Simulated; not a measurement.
## What a change does: band-structure calculation on Si

System: Si (2 atoms in the cell).
Method of the first run: DFT, PBE, plane waves, PAW, no spin polarisation.

The structure derives from an entry of the Crystallography Open Database. The geometry comes from this level: r2SCAN. Text and figures count atoms from 1; the logs count them from 0 in places.

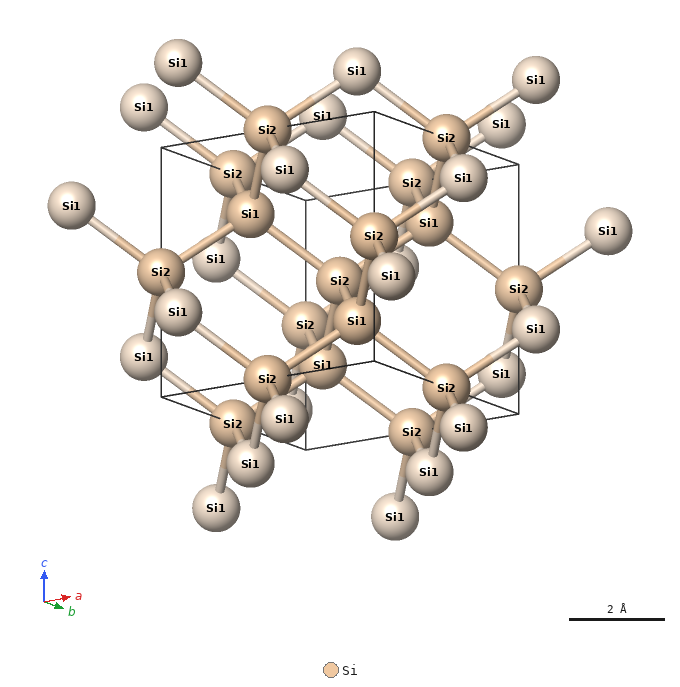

The structure as given in the input (ball-and-stick view of the cell 4 times as large as that of the calculation, set on its symmetry axes, seen at an oblique angle; neighbours outside the cell are drawn fainter; atoms are numbered from 1 in the order of the input).

**Input, the first run**
```yaml
crystal:
  lattice:
    - [0.0, 2.7221210646, 2.7221210646]
    - [2.7221210646, 0.0, 2.7221210646]
    - [2.7221210646, 2.7221210646, 0.0]
  atoms:
    - { symbol: Si, position: [0.75, 0.75, 0.75] }
    - { symbol: Si, position: [0.5, 0.5, 0.5] }
kpoints:
  mp_grid: { grid: [8, 8, 8] }
  band_path:
    path:
      - [0.0, 0.0, 0.0]
      - [0.5, 0.0, 0.5]
      - [0.625, 0.25, 0.625]
      - [0.375, 0.375, 0.75]
      - [0.5, 0.5, 0.5]
      - [0.5, 0.25, 0.75]
      - [0.0, 0.419271, 0.419271]
    npoints: 1
hamiltonian:
  xc: pbe
scf:
  occupations: { method: fixed }
  n_extra_bands: 4
output:
  forces: true
  stress: true
  eigenvalues: true
```

Launched with:
```bash
dft run input.yaml --threads 2 --pin off --max-ram 3686MiB --backend cpu --events-out ev --progress --plain --runs-dir out
```

Hardware: 2 threads of Intel Xeon @ 2.50GHz (Skylake/Cascade Lake), 189 GiB of memory available, shared host.

**Output, shortened to warnings, some set-up lines, iterations and results (the first run)**
```
Basis set: ecut = 420 eV, 749 PW (Γ), exchange–correlation on 54×54×54 points (8 copies of the dense FFT grid, shifted against one another)
Symmetry: 48 space group operations
k-points: 29 of 512
Initial density: superposition of atomic densities (neutral atoms: chi_scale 0, normalization atom), corrected by the library's trained network
[...]
SCF iter   1: F=—  HF=-1271.613742 eV  |F-HF|=—  |Δ(HF+E_count)|=         —  Δρ=1.14e-3  dr2=2.87e-4  ethr=1.77e-3  ⟨swp⟩=4.3  Hψ=1677  notcnv=0  defer=48
SCF iter   2: F=—  HF=-1271.614089 eV  |F-HF|=—  |Δ(HF+E_count)|=   3.48e-4  Δρ=4.81e-4  dr2=4.79e-5  ethr=3.58e-6  ⟨swp⟩=2.1  Hψ=619  notcnv=0  defer=53
SCF iter   3: F=—  HF=-1271.614134 eV  |F-HF|=—  |Δ(HF+E_count)|=   4.48e-5  Δρ=8.88e-5  dr2=2.06e-6  ethr=5.99e-7  ⟨swp⟩=2.1  Hψ=351  notcnv=0  defer=48
SCF iter   4: F=—  HF=-1271.614135 eV  |F-HF|=—  |Δ(HF+E_count)|=   1.18e-6  Δρ=1.92e-5  dr2=1.13e-7  ethr=2.57e-8  ⟨swp⟩=2.0  Hψ=348  notcnv=0  defer=48
SCF iter   5: F=-1271.614135 eV  HF=-1271.614135 eV  |F-HF|=7.93e-10  |Δ(HF+E_count)|=   2.59e-8  Δρ=2.26e-6  dr2=9.21e-10  ethr=1.42e-9  ⟨swp⟩=2.0  Hψ=348  notcnv=0  defer=49
SCF iter   6: F=-1271.614135 eV  HF=-1271.614135 eV  |F-HF|=2.27e-12  |Δ(HF+E_count)|=  9.76e-10  Δρ=2.67e-7  dr2=1.85e-11  ethr=1.15e-11  ⟨swp⟩=4.4  Hψ=1476  notcnv=0
SCF 1 converged in 6 iterations: F = -1271.614135 eV  dr2 = 1.85e-11
NSCF: frozen V_eff on 7 k-points
SCF converged after 6 iterations
Free energy (F): -1271.614135 eV
Harris-Foulkes:  -1271.614135 eV  (|F-HF|=2.27e-12)
Internal energy: -1271.614135 eV  (E = F + TS)
E sigma→0 (E₀):  -1271.614135 eV
Fermi energy:    6.152727 eV
--- Per-component energies (eV) ---
  E_band       = 8.885290
  E_kinetic    = 80.620433
  E_local      = -55.293875  (includes V_loc(G=0)·N_el)
  E_nonlocal   = 51.924442
  E_hartree    = 15.015685
  E_xc         = -110.328928
  E_vxc        = -93.425242  (∫ρ·V_xc dr)
  E_paw        = -1025.588547  (= ΣΔE_a)
  E_vpaw       = -4.971871  (= ΣTr[D̂ρ^β])
  E_aug_tail   = 0.000012  (compensation charges beyond the density's cutoff)
  E_ewald      = -227.963357
  E_smearing   = -0.000000  (= −TS)
  E_closure    = 0.000000  (closes the sum)
  Σ components = -1271.614135   (vs F -1271.614135, Δ=0.00e0)
--- Forces (eV/Å), atoms counted from 1 ---
  atom   1  Si     0.00000000     0.00000000     0.00000000
  atom   2  Si     0.00000000     0.00000000     0.00000000
  max |Σ_I F_I| component: 3.01e-17 eV/Å
--- Stress (GPa, compression-positive) ---
        1.314773       0.000000      -0.000000
        0.000000       1.314773      -0.000000
        0.000000      -0.000000       1.314773
  P = ⅓ Tr σ = 1.3148 GPa (13.148 kbar)
```

The second run used a changed input.

**The two runs side by side**

```tsv
quantity	the first run	the second run
outcome	converged	converged
free energy per atom (eV)	−635.8071	−639.0650
gap on the mesh (eV)	0.63	0.81
pressure (GPa)	1.31	0.01
largest force (eV/Å)	0.000	0.000
SCF iterations	6	6
irreducible k-points	29	29
plane waves at Γ	749	965
wall time (shared host)	2.3 s	4.7 s
```

What was changed in the input?

The change (lines with − go, lines with + come):
```diff
-  xc: pbe
+  xc: r2scan
```

The total energies belong to different methods, so their difference says nothing on which is more stable or more accurate. The gap on the mesh goes from 0.63 to 0.81 eV. The pressure goes from 1.31 to 0.01 GPa. The functional changes from PBE to r2SCAN. The number of SCF iterations is the same. The default cutoff goes from 420 to 500 eV with the change. The plane waves at Γ go from 749 to 965. On the same kind of shared host the second run took about 2.1 times as long.

**Output, shortened to warnings, some set-up lines, iterations and results (the second run)**
```
Basis set: ecut = 500 eV, 965 PW (Γ), exchange–correlation on 120×120×120 points (64 copies of the dense FFT grid, shifted against one another)
Symmetry: 48 space group operations
k-points: 29 of 512
Initial density: superposition of atomic densities (neutral atoms: chi_scale 0, normalization atom), corrected by the library's trained network
[...]
SCF iter   1: F=—  HF=-1278.114960 eV  |F-HF|=—  |Δ(HF+E_count)|=         —  Δρ=3.14e-3  dr2=3.05e-3  dr2_τ=1.22e-2  ethr=1.77e-3  ⟨swp⟩=4.2  Hψ=1685  notcnv=0  defer=45
SCF iter   2: F=—  HF=-1278.130108 eV  |F-HF|=—  |Δ(HF+E_count)|=   1.51e-2  Δρ=1.84e-3  dr2=9.21e-4  dr2_τ=4.75e-6  ethr=3.82e-5  ⟨swp⟩=2.0  Hψ=643  notcnv=0  defer=51
SCF iter   3: F=—  HF=-1278.130068 eV  |F-HF|=—  |Δ(HF+E_count)|=   4.07e-5  Δρ=2.23e-4  dr2=1.23e-5  dr2_τ=5.61e-7  ethr=1.15e-5  ⟨swp⟩=3.0  Hψ=363  notcnv=0  defer=52
SCF iter   4: F=—  HF=-1278.130076 eV  |F-HF|=—  |Δ(HF+E_count)|=   8.64e-6  Δρ=4.41e-5  dr2=2.78e-7  dr2_τ=4.90e-9  ethr=1.54e-7  ⟨swp⟩=2.2  Hψ=348  notcnv=0  defer=28
SCF iter   5: F=-1278.130077 eV  HF=-1278.130077 eV  |F-HF|=1.36e-8  |Δ(HF+E_count)|=   6.41e-7  Δρ=9.43e-6  dr2=1.85e-8  dr2_τ=1.63e-10  ethr=3.48e-9  ⟨swp⟩=2.0  Hψ=348  …
SCF iter   6: F=-1278.130077 eV  HF=-1278.130077 eV  |F-HF|=1.44e-10  |Δ(HF+E_count)|=   1.52e-8  Δρ=1.07e-6  dr2=2.38e-10  dr2_τ=1.30e-12  ethr=2.32e-10  ⟨swp⟩=5.2  Hψ=1541  …
SCF 1 converged in 6 iterations: F = -1278.130077 eV  dr2 = 2.38e-10
NSCF: frozen V_eff on 7 k-points
SCF converged after 6 iterations
Free energy (F): -1278.130077 eV
Harris-Foulkes:  -1278.130077 eV  (|F-HF|=1.44e-10)
Internal energy: -1278.130077 eV  (E = F + TS)
E sigma→0 (E₀):  -1278.130077 eV
Fermi energy:    6.077142 eV
--- Per-component energies (eV) ---
  E_band       = 6.426901
  E_kinetic    = 80.819205
  E_local      = -53.795515  (includes V_loc(G=0)·N_el)
  E_nonlocal   = 49.993104
  E_hartree    = 14.996205
  E_xc         = -103.010812
  E_vxc        = -99.485420  (∫ρ·V_xc dr)
  E_paw        = -1039.016049  (= ΣΔE_a)
  E_vpaw       = -4.988700  (= ΣTr[D̂ρ^β])
  E_aug_tail   = 0.000009  (compensation charges beyond the density's cutoff)
  E_vtau       = 3.891798  (kinetic-family band-sum trace: ∫τ·v_τ [+ j·A + Jᵃ·Aᵃ] dr)
  E_ewald      = -227.963357
  E_core_change = -0.152866  (= ΣΔE_core)
  E_smearing   = -0.000000  (= −TS)
  E_closure    = -0.000000  (closes the sum)
  Σ components = -1278.130077   (vs F -1278.130077, Δ=0.00e0)
--- Forces (eV/Å), atoms counted from 1 ---
  atom   1  Si    -0.00000000    -0.00000000    -0.00000000
  atom   2  Si    -0.00000000    -0.00000000     0.00000000
  max |Σ_I F_I| component: 1.11e-16 eV/Å
--- Stress (GPa, compression-positive) ---
        0.006468       0.000000       0.000000
       -0.000000       0.006468      -0.000000
        0.000000       0.000000       0.006468
  P = ⅓ Tr σ = 0.0065 GPa (0.065 kbar)
```
